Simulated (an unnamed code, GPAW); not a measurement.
# Second-order optical response of CdBr2 (model structure)

Aim: the second-order susceptibility of CdBr2 (model structure), which has no centre of inversion. The cell was made here by substitution or stacking, whether or not such a phase is known. The cell is first relaxed with the unnamed code.

Program: GPAW 26.7.0. Level of theory: DFT, RPBE, plane-wave PAW (GPAW data sets), scalar-relativistic, independent-particle second-harmonic generation. Results are calculated unless marked as measured.

## 1. Starting point

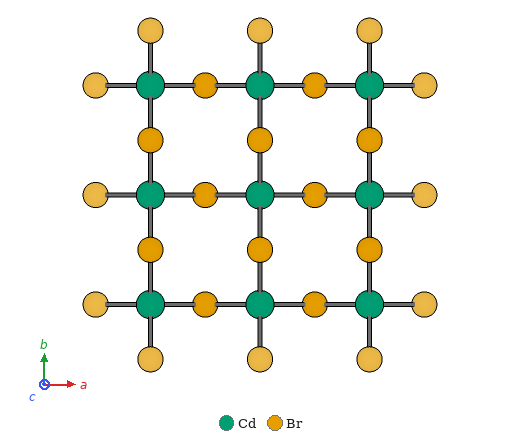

The starting structure, seen from above (cadmium teal, bromine orange). 2×2×1 cells are drawn. Some periodic images of atoms are drawn too.

The cell holds 3 atoms: 1 Cd and 2 Br. Cell: a = 4.457 Å, b = 4.457 Å, c = 30.085 Å, α = 90.0°, β = 90.0°, γ = 90.0°. All Cl replaced by Br in a single layer of CdCl2. Vacuum lies along c. The height across the vacuum is the one that the program set for its solve, not the one typed.

## 2. Relaxation

The structure was built or cut out here, so it is relaxed before any spectrum is computed.

This step: DFT, RPBE, plane-wave PAW, default files, scalar-relativistic, relaxation (unnamed code).

input.yaml reads:

```yaml
crystal:
  lattice:
    - [4.4566655, 0.0, 0.0]
    - [0.0, 4.4566655, 0.0]
    - [0.0, 0.0, 18.87485745]
  atoms:
    - { symbol: Cd, position: [0.0, 0.0, 0.5] }
    - { symbol: Br, position: [0.5, 0.0, 0.4167539] }
    - { symbol: Br, position: [0.0, 0.5, 0.5832461] }
  periodic: [true, true, false]
kpoints:
  mp_grid: { grid: [5, 5, 1] }
scf:
  occupations: { method: fermi_dirac, width: 0.05 }
hamiltonian:
  xc: rpbe
output:
  forces: true
  stress: true
relax:
  f_tol: 0.02
  max_steps: 50
  cell: {}
```

The run is started by

```
$ dft run input.yaml --threads 1 --pin off --max-ram 4096MiB --backend cpu --events-out ev --progress --plain --runs-dir out
```

Numbers of over 12 decimals in the logs are rounded to 6 here.

Output:

```text
[...]
--- Relaxed structure (4 steps of the walk, 4 accepted, 1 SCFs on fresh bases) ---
  F+E_penalty+E_count = -13844.45327636 eV   max|allowed force component| = 6.573e-3 eV/Å   (the final SCF, on the basis selected at the relaxed cell)
  cell:  # Å, volume = 561.2804 Å³
    - [4.319313, 0, 0]
    - [0, 4.319313, 0.0]
    - [0, 0.0, 30.085033]
  atoms:
    - { symbol: Cd, position: [0, 0, 0.313692] }
    - { symbol: Br, position: [0.5, 0, 0.260577] }
    - { symbol: Br, position: [0, 0.5, 0.366807] }
[key lines of the parts left out:]
SCF converged after 7 iterations
Free energy (F): -13844.453276 eV
Fermi energy:    -5.650704 eV
P = ½ c Tr σ = 0.0092 N/m
```

It took 25 s on 1 thread of Arm Neoverse V2, shared host; peak memory 0.52 GiB.

With the open boundary the program solves in a cell lengthened to 30.1 Å along the normal; volumes below are of that cell.

The steps of the relaxation:

| step | energy less that of the first step (eV) | largest force component (eV/Å) | volume (Å³) |
| --- | --- | --- | --- |
| 1 | 0.0000 | 0.1675 | 597.54 |
| 2 | -0.0120 | 0.0506 | 590.69 |
| 3 | -0.0159 | 0.0319 | 584.88 |
| 4 | -0.0227 | 0.0067 | 561.28 |
| 5* | -0.0217 | 0.0066 | 561.28 |

Relaxation steps marked * repeat the geometry before them on a plane-wave basis chosen anew for their cell, so energy and pressure can jump there.

The run keeps the 8 symmetry operations that it works with, so distortions that break them were not tested.

| cell as run | before | after | change |
| --- | --- | --- | --- |
| a (Å) | 4.457 | 4.319 | -3.1 % |
| b (Å) | 4.457 | 4.319 | -3.1 % |

The atoms that moved most (Å, along periodic axes as changes of fractional coordinates times the final cell, across vacuum about the mean position):

| atom | dx | dy | dz | length |
| --- | --- | --- | --- | --- |
| Br3 | 0.000 | 0.000 | 0.027 | 0.027 |
| Br2 | 0.000 | 0.000 | -0.027 | 0.027 |

Final coordinates:

```cif
data_structure
_symmetry_space_group_name_H-M 'P 1'
_symmetry_Int_Tables_number 1
_cell_length_a 4.3193
_cell_length_b 4.3193
_cell_length_c 30.0850
_cell_angle_alpha 90.000
_cell_angle_beta 90.000
_cell_angle_gamma 90.000
_cell_volume 561.28
loop_
_atom_site_label
_atom_site_type_symbol
_atom_site_fract_x
_atom_site_fract_y
_atom_site_fract_z
_atom_site_occupancy
Cd1 Cd 0.00000 0.00000 0.31369 1
Br2 Br 0.50000 0.00000 0.26058 1
Br3 Br 0.00000 0.50000 0.36681 1
```

The relaxation ends with a largest force component of 0.0066 eV/Å.

## 3. Ground state

First the ground state: is it a metal or has it a gap?

This step: DFT, RPBE, plane-wave PAW (GPAW data sets), scalar-relativistic, ground state (GPAW 26.7.0).

The cell differs from the one that the last finished run ended in (c 30.085 → 18.875 Å).

gs.py reads:

```python
from ase import Atoms
from ase.dft.bandgap import bandgap
from gpaw import GPAW, PW, FermiDirac

atoms = Atoms(['Cd', 'Br', 'Br'],
              cell=[[4.319313272200, 0.000000000000, 0.000000000000],
                    [0.000000000000, 4.319313272200, 0.000000000000],
                    [0.000000000000, 0.000000000000, 18.874857450000]],
              scaled_positions=[[0.000000000000, 1.000000000000, 0.500000000000],
                                [0.500000000000, 1.000000000000, 0.415338591800],
                                [0.000000000000, 0.500000000000, 0.584661408200]],
              pbc=[True, True, False])
atoms.calc = GPAW(mode=PW(500), xc='RPBE', kpts={'size': (5, 5, 1), 'gamma': True},
                  occupations=FermiDirac(0.05), maxiter=150, txt='gs.txt')
print('energy (eV)', atoms.get_potential_energy())
print('Fermi level (eV)', atoms.calc.get_fermi_level())
print('valence electrons', atoms.calc.get_number_of_electrons())
print('gap (eV)', bandgap(atoms.calc, output=None)[0])
print('direct gap (eV)', bandgap(atoms.calc, direct=True, output=None)[0])
atoms.calc.write('gs.gpw')
```

The run is started by

```
$ OMP_NUM_THREADS=1 python gs.py
```

Output:

```text
__  _  _
 | _ |_)|_||  |
 |__||  | ||/\| - 26.7.0

Versions:
  Python: 3.12.14
  ASE:    3.29.0
  Numpy:  2.5.5
  Scipy:  1.18.1
  Libxc:  7.0.0

Input parameters:
  mode=PW(ecut=500.0),
  kpts=MonkhorstPack(size=(5, 5, 1), gamma=True),
  maxiter=150,
  occupations=Occupations(name='fermi-dirac', width=0.05, fixmagmom=False),
  xc=XC(name='RPBE')

Diagonalizing LCAO Hamiltonian
Converting LCAO to pw mode
[...]
|         15 |         1.729 |     0.000 |
|         16 |         1.871 |     0.000 |

Gap: 3.036 eV
Transition (v -> c):
  (s=0, k=3, n=12, [0.40, 0.00, 0.00]) -> (s=0, k=0, n=13, [0.00, 0.00, 0.00])
Direct/indirect transitions are different
Direct gap: 3.049 eV
Transition at: (s=0, k=0, n=12, [0.00, 0.00, 0.00])
vacuum-level: 2.189  # V

--- standard output ---
energy (eV) -6.142851
Fermi level (eV) -3.339254
valence electrons 26.0
gap (eV) 3.036411
direct gap (eV) 3.049261
[key lines of the parts left out:]
Converged in 9 steps
Free energy:      -6.142851
dipole moment: (-31.258126, -31.258126, -0.000073)  # |e|*Ang
```

Numbers from this step:

- energy: -6.143 eV
- Fermi energy: -3.339 eV
- gap on the k-mesh: 3.036 eV
- direct gap on the mesh: 3.049 eV
- electrons: 26

There is a gap, 3.04 eV on this mesh (points off the mesh can give less).

## 4. Momentum matrix elements

First the matrix elements, on the mesh without point-group folding.

This step: DFT, RPBE, plane-wave PAW (GPAW data sets), scalar-relativistic, bands at fixed density, momentum matrix elements (GPAW 26.7.0).

nlo.py reads:

```python
from ase.dft.bandgap import bandgap
from gpaw import GPAW, FermiDirac
from gpaw.nlopt.matrixel import make_nlodata

calc = GPAW('gs.gpw').fixed_density(kpts={'size': (14, 14, 1), 'gamma': True}, nbands=32, convergence={'bands': 26},
                                    occupations=FermiDirac(0.001), symmetry={'point_group': False, 'time_reversal': True}, txt='nlo.txt')
print('gap (eV)', bandgap(calc, output=None)[0])
print('direct gap (eV)', bandgap(calc, direct=True, output=None)[0])
print('top band over the Fermi level (eV)', min(calc.get_eigenvalues(kpt=k)[25] for k in range(len(calc.get_ibz_k_points()))) - calc.get_fermi_level())
calc.write('nlo.gpw', mode='all')
make_nlodata('nlo.gpw', ni=1, nf=26).write('mml.npz')
```

The run is started by

```
$ OMP_NUM_THREADS=1 python nlo.py
```

Output:

```text
Diagonalizing LCAO Hamiltonian
Converting LCAO to pw mode
convergence criteria:
- Maximum integral of absolute [eigenst]ate change: 4e-08 eV^2 / valence electron
maximum number of iterations: 150

SCF iterations
|iter     |      energy | eigst |  dens |
|iter:   1||             | +2.13 |       |
|iter:   2||             | +1.27 |       |
|iter:   3||             | +0.47 |       |
[...]
|iter:   9||             | -6.14 |       |
|iter:  10||             | -6.97 |       |
|iter:  11||             | -7.62c|       |
SCF steps: 11
  __  _  _
 | _ |_)|_||  |
[...]
Versions:
  Python: 3.12.14
  ASE:    3.29.0
  Numpy:  2.5.5
  Scipy:  1.18.1
  Libxc:  7.0.0

Input parameters:
  mode=PW(ecut=500.0),
  convergence={'bands': 26},
  gpts=array([24, 24, 98]),
  kpts=MonkhorstPack(size=(14, 14, 1), gamma=True),
  maxiter=150,
  nbands=32,
  occupations=Occupations(name='fermi-dirac', width=0.001, fixmagmom=False),
  parallel={},
  symmetry=Symmetry(point_group=False),
  xc=XC(name='RPBE')

--- standard output ---
gap (eV) 3.036302
direct gap (eV) 3.049261
top band over the Fermi level (eV) 8.995265
Calculating momentum matrix elements for spin channel 0.
```

## 5. Second-harmonic generation

χ(2) couples two photons to one and vanishes in a crystal with a centre of inversion.

This step: DFT, RPBE, plane-wave PAW (GPAW data sets), scalar-relativistic, independent-particle second-harmonic generation (GPAW 26.7.0).

shg.py reads:

```python
import numpy as np
from gpaw.mpi import world
from gpaw.nlopt.basic import NLOData
from gpaw.nlopt.shg import get_shg

nlodata = NLOData.load('mml.npz', comm=world)
w = np.linspace(0.05, 6, 121)
for pol in ['xxz', 'zxx']:
    x = get_shg(nlodata, freqs=w, eta=0.1, pol=pol, eshift=1.0, gauge='lg', out_name=f'shg_{pol}.npy')
    np.savetxt(f'shg_{pol}.txt', np.c_[w, x[1].real * 1e12, x[1].imag * 1e12], fmt='%.5g', header='eV, Re and Im chi(2) in pm/V')
```

The run is started by

```
$ OMP_NUM_THREADS=1 python shg.py
```

Output:

```text

--- standard output ---
Calculating SHG spectrum (in 1 cores).
Calculation in the lg gauge for element xxz.

Calculating SHG spectrum (in 1 cores).
Calculation in the lg gauge for element zxx.
```

Numbers from this step:

```
largest chi(2) component at low energy : 11.00 nm pm/V
largest chi(2) at a resonance          : 110.4 nm pm/V
```

The |χ(2)(−2ω;ω,ω)| by pump photon energy; values in nm pm/V:

| pump photon energy (eV) | xxz | zxx |
| --- | --- | --- |
| 0.5 | 8.51 | 11.5 |
| 1.0 | 10.2 | 13.4 |
| 1.5 | 14.5 | 17.9 |
| 2.0 | 29.8 | 31.4 |
| 2.5 | 58.5 | 70.9 |
| 3.0 | 61.0 | 64.9 |
| 3.5 | 70.3 | 63.6 |
| 4.0 | 59.8 | 65.8 |
| 4.5 | 72.2 | 75.1 |
| 5.0 | 61.9 | 67.2 |
| 5.5 | 37.2 | 33.7 |
| 6.0 | 10.3 | 5.63 |

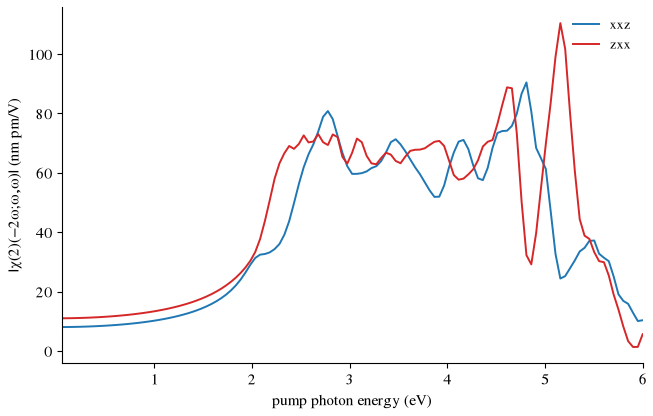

|χ(2)(−2ω;ω,ω)|, plotted against pump photon energy.

## 6. Shift current

Without inversion, absorption moves charge within the cell, which gives a direct current under uniform light.

This step: DFT, RPBE, plane-wave PAW (GPAW data sets), scalar-relativistic, independent-particle shift current (GPAW 26.7.0).

shift.py reads:

```python
import numpy as np
from ase.units import Ha
from gpaw.mpi import world
from gpaw.nlopt.basic import NLOData
from gpaw.nlopt.shift import get_shift

nlodata = NLOData.load('mml.npz', comm=world)
w = np.linspace(0.0, 8, 121)
for pol in ['xxz', 'zxx']:
    x = get_shift(nlodata, freqs=w, eta=0.1, pol=pol, eshift=1.0 / Ha, Etol=0.01, out_name=f'shift_{pol}.npy')
    np.savetxt(f'shift_{pol}.txt', np.c_[w, x[1].real * 1e6], fmt='%.5g', header='eV, sigma in uA/V^2')
```

The run is started by

```
$ OMP_NUM_THREADS=1 python shift.py
```

Output:

```text

--- standard output ---
Calculating shift current (in 1 cores).
Calculation for element xxz.

Calculating shift current (in 1 cores).
Calculation for element zxx.
```

Numbers from this step:

```
largest shift conductivity in size : 9.890 nm uA/V²
```

The shift-current conductivity by photon energy; values in nm uA/V²:

| photon energy (eV) | xxz | zxx |
| --- | --- | --- |
| 0 | 0 | 0 |
| 1 | -0.00450 | 0.00122 |
| 2 | -0.0131 | 0.00318 |
| 3 | -0.0429 | 0.00704 |
| 4 | -0.557 | -0.0967 |
| 5 | -1.93 | 0.760 |
| 6 | 0.614 | 1.65 |
| 7 | 1.39 | 0.315 |
| 8 | 1.10 | 0.0718 |

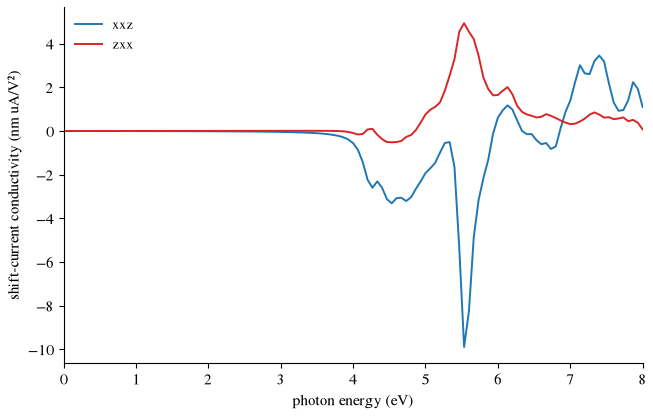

Shift-current conductivity, plotted against photon energy.

## 7. Broadening in the shift current, 0.2 eV

Only the lines' width or shape changes, not the transitions.

shift.py reads:

```python
import numpy as np
from ase.units import Ha
from gpaw.mpi import world
from gpaw.nlopt.basic import NLOData
from gpaw.nlopt.shift import get_shift

nlodata = NLOData.load('mml.npz', comm=world)
w = np.linspace(0.0, 8, 121)
for pol in ['xxz', 'zxx']:
    x = get_shift(nlodata, freqs=w, eta=0.2, pol=pol, eshift=1.0 / Ha, Etol=0.01, out_name=f'shift_{pol}.npy')
    np.savetxt(f'shift_{pol}.txt', np.c_[w, x[1].real * 1e6], fmt='%.5g', header='eV, sigma in uA/V^2')
```

The run is started by

```
$ OMP_NUM_THREADS=1 python shift.py
```

Output:

```text

--- standard output ---
Calculating shift current (in 1 cores).
Calculation for element xxz.

Calculating shift current (in 1 cores).
Calculation for element zxx.
```

Numbers from this step:

* largest shift conductivity in size: 4.938 nm uA/V²

Shift-current conductivity against photon energy; values in nm uA/V²:

| photon energy (eV) | xxz | zxx |
| --- | --- | --- |
| 0.0 | 0 | 0 |
| 0.5 | -0.00411 | 0.00114 |
| 1.0 | -0.00897 | 0.00243 |
| 1.5 | -0.0157 | 0.00408 |
| 2.0 | -0.0261 | 0.00634 |
| 2.5 | -0.0449 | 0.00959 |
| 3.0 | -0.0846 | 0.0141 |
| 3.5 | -0.198 | 0.0169 |
| 4.0 | -0.838 | -0.0413 |
| 4.5 | -2.61 | -0.234 |
| 5.0 | -1.99 | 0.760 |
| 5.5 | -4.48 | 3.36 |
| 6.0 | -0.216 | 1.75 |
| 6.5 | -0.158 | 0.774 |
| 7.0 | 1.31 | 0.433 |
| 7.5 | 2.26 | 0.519 |
| 8.0 | 2.54 | -0.0245 |

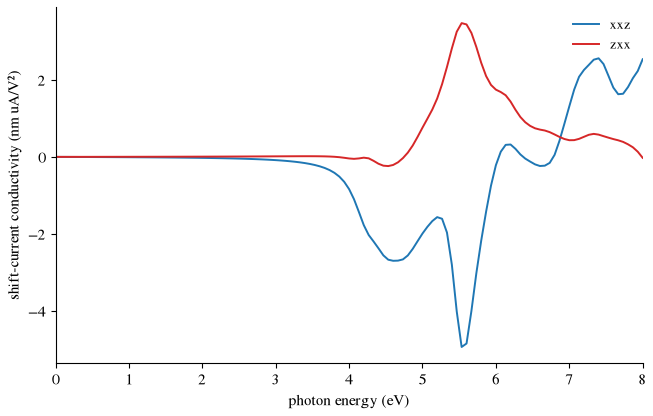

Shift-current conductivity, plotted against photon energy.

## 8. Outcome

```yaml
largest_chi_2_component_at_low_energy_second_harmonic_generation_zxx_scissors_1_ev: 11.0 nm pm/V
largest_shift_conductivity_in_size_shift_current_scissors_1_ev: 9.89 nm uA/V²
largest_shift_conductivity_in_size_broadening_in_the_shift_current_0p2_ev_scissors_1_ev: 4.94 nm uA/V²
```

The largest component at low energy is 11.0 nm pm/V with a scissors shift of 1 eV; the highest resonance of the components run reaches 110 nm pm/V on the program's fine grid, a height that hangs on mesh and broadening. Heights and fine structure depend on the k-mesh and the broadening typed. These are independent-particle sums without local fields or excitons; the scissors shift is typed, and χ(2) falls as the gap grows. The scripts print values over the cell's volume; the tables give them times the cell height, 1.89 nm. Far below the gap xxz and zxx should agree (Kleinman symmetry); they don't here, so these values are doubtful.

[Machine, clock and banner lines and Python warnings are left out of the logs.]

[Logs are printed without paths, hosts, clocks, repeated set-up lines and the standing remarks that a program may print on its own settings, such as how far it seeks lower states.]

[Hosts, paths, dates, database ids (printed as entryN), source tags and the programs' standing remarks are cut or masked in the printed files.]
